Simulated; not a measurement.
# How the lattice of ZnSe takes up heat

Stilleite (ZnSe) in the cubic space group F4̄3m; a = 5.567 Å. The phonons behind the curve were computed with LDA by linear response on a 4 × 4 × 4 mesh of wavevectors (a plane-wave cutoff of 1170 eV and 8 × 8 × 8 k-points), at the computed lattice constants.

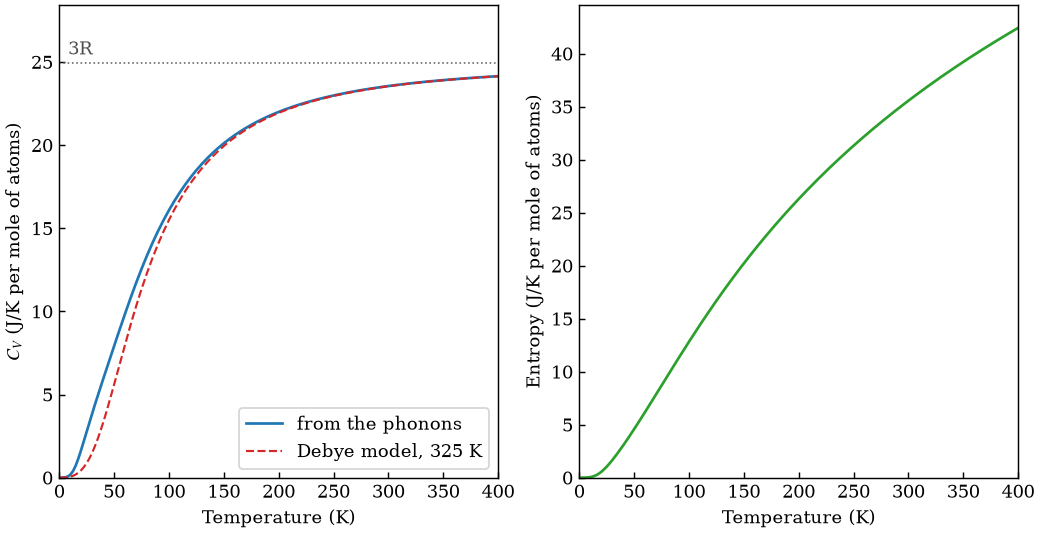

At 300 K the heat capacity is 23.6 J/K per mole of atoms, 94 % of the classical 3R = 24.9. It passes half of the classical value at 74 K. The highest phonon frequency is 253 cm⁻¹, which corresponds to 365 K: far below that temperature the stiffest modes are hardly excited. The dashed line is a Debye model with 325 K, taken from the second moment of the spectrum. It departs most near 38 K, where it is 2.6 J/K lower than the sum over the computed modes. The vibrational entropy at 300 K is 35.5 J/K per mole of atoms. The calculation is harmonic and at constant volume, so a measured heat capacity at constant pressure lies somewhat higher at high temperature.

The run (DFPT phonons, LDA, ZnSe, 2 atoms, k-mesh 8×8×8, cutoff 1170.1 eV, q-mesh 4×4×4) took 11 min on 4 threads of Arm Neoverse N1, shared host.
